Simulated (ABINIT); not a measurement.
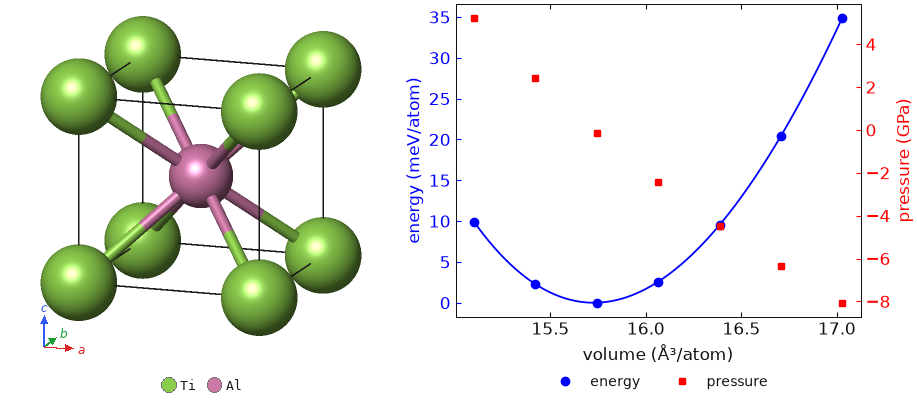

Plotted: energy and pressure against volume for TiAl, space group Pm-3m (No. 221). The conventional cell is drawn beside the plot.

The given structure:
```xyz
2
Lattice="3.1791 0.0000 0.0000 0.0000 3.1791 0.0000 0.0000 0.0000 3.1791" Properties=species:S:1:pos:R:3 pbc="T T T"
Ti    0.0000    0.0000    0.0000
Al    1.5895    1.5895    1.5895
```

Calculation (ABINIT 10.8.3): plane-wave DFT, no spin polarisation; energies at scaled volumes of the given cell, shape and fractions fixed, counted from the fit's minimum, third-order Birch-Murnaghan fit. Level: PBEsol.

- k mesh: 8×8×8
- occupations: Fermi–Dirac
- smearing width: 0.05 eV
- potentials: PseudoDojo NC SR PBEsol v0.4.1 standard
- wave cutoff: 1143 eV

What equilibrium volume and bulk modulus follow from the curve?

Answer. A third-order Birch–Murnaghan fit gives V0 = 15.73 Å³/atom, B0 = 119 GPa and B′ = 4.0.

How does the pressure vary with volume?

Answer. It falls from 5.23 GPa at volume 15.10 Å³/atom to −8.06 GPa at 17.03 Å³/atom, and changes sign near 15.73 Å³/atom.

Keep in mind: pressures at fixed basis lie under the slope of the energies.

Timing: the PBEsol equation of state behind this (2 atoms in its input) took 2.9 min of wall time on one thread of Arm Neoverse V2. Launch command: `abinit run.abi > log 2>&1`. The host was shared with other jobs.
